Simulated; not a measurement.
# Diamond: how the gap follows the volume

Diamond (C), cubic, space group Fd3̄m (No. 227), a = 3.572 Å. The volume was set and the cell shape and atoms relaxed; bands by Quantum ESPRESSO with PBE. The gap is that between the band edges, searched over the whole zone.

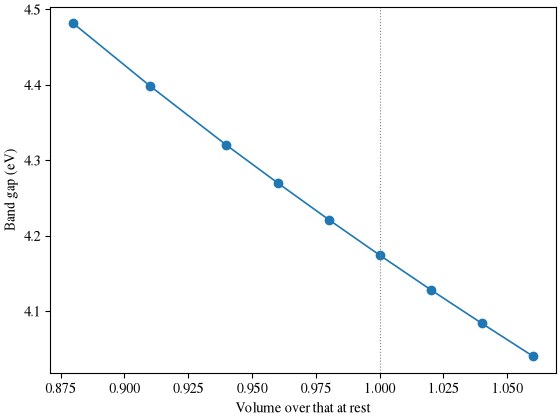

Around the cell at rest the gap narrows as the crystal expands: dE_g/d(ln V) is −2.3 eV, or 5 meV/GPa. PBE as a rule gives gaps that are too small; their change with strain is more reliable.

Values given without a source come from calculations.

Measured cost of this study's runs, whether or not they are used above (Quantum ESPRESSO's pw.x, PBE, C, 2 atoms, cutoff 82 Ry), all on 4 MPI ranks of Arm Neoverse V2, shared host:

| run | k-mesh | dense mesh | runs | wall time |
| --- | --- | --- | --- | --- |
| SCF | 8×8×8 | – | 11 | 1.1 to 1.3 s each |
| cell relaxation | 8×8×8 | – | 1 | 3.1 s |
| states at fixed density | 16×16×16 | 16×16×16 | 9 | 2.5 to 2.7 s each |
| bands at fixed density | – | – | 30 | 0.96 to 2.7 s each |

Each time is that of one step. Some steps read the files of earlier runs, which need not all be listed here.

[This study's Quantum ESPRESSO runs used version 7.5.]
